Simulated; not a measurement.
# Work function of AlNi(110) against the slab's thickness (PBEsol, PAW set soft_1)

How thick must a slab of AlNi(110) be for a steady work function?

All values are computed: unnamed code, PBEsol, plane waves, PAW set soft_1, scalar-relativistic unless marked; slabs or sheets with vacuum, the vacuum level from the planar mean of the electrostatic potential. 1×1 cells on a fixed bulk lattice, outer layers relaxed.

| atoms in the cell | thickness (Å) | work function (eV) |
| --- | --- | --- |
| 8 | 6.2 | 4.81 |
| 12 | 10.3 | 4.84 |
| 16 | ? | ? |
| 20 | 18.3 | 4.83 |

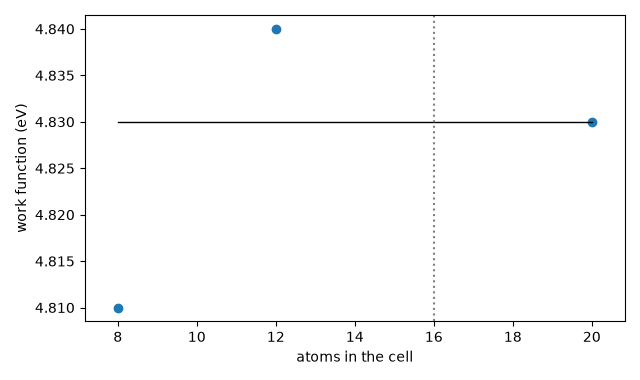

The shown rows (points), the fit (line) and the place of the withheld row (dotted).

**Fit.** The shown values lie within 0.02 eV of their mean, 4.83 eV, with no steady drift. The mean serves as the estimate. So the thinnest slabs already hold the value to a few hundredths of an eV.

**The withheld row.** The prediction is the mean = 4.83 eV. The run gave thickness 14.3 Å, work function 4.85 eV. The miss in work function is +0.02 eV, within the scatter of the fitted rows.

The k-mesh adds scatter of its own.

Wall times in the study that this comes from, which may hold more runs than are used here (PBEsol, spin-polarised, AlNi, cutoff 420 eV), on shared hosts:

| run | atoms | k-mesh | hardware | wall time |
| --- | --- | --- | --- | --- |
| relaxation of atoms | 8 | 10×8×1 | 4 threads of Intel Xeon at 2.60GHz (Ice Lake) | 66 s |
| SCF, states at listed k-points and DOS | 8 | 14×10×1 | 4 threads of Intel Xeon at 2.60GHz (Ice Lake) | 38 s |
| relaxation of atoms | 12 | 10×8×1 | 4 threads of Intel Xeon 6975P-C (Granite Rapids) | 72 s |
| SCF, states at listed k-points and DOS | 12 | 14×10×1 | 4 threads of Intel Xeon 6975P-C (Granite Rapids) | 41 s |
| relaxation of atoms | 16 | 10×8×1 | 4 threads of Arm Neoverse V1 | 5.5 min |
| SCF, states at listed k-points and DOS | 16 | 14×10×1 | 4 threads of Arm Neoverse V1 | 3.3 min |
| relaxation of atoms | 20 | 10×8×1 | 4 threads of Arm Neoverse V1 | 6.8 min |
| SCF, states at listed k-points and DOS | 20 | 14×10×1 | 4 threads of Arm Neoverse V1 | 4.5 min |
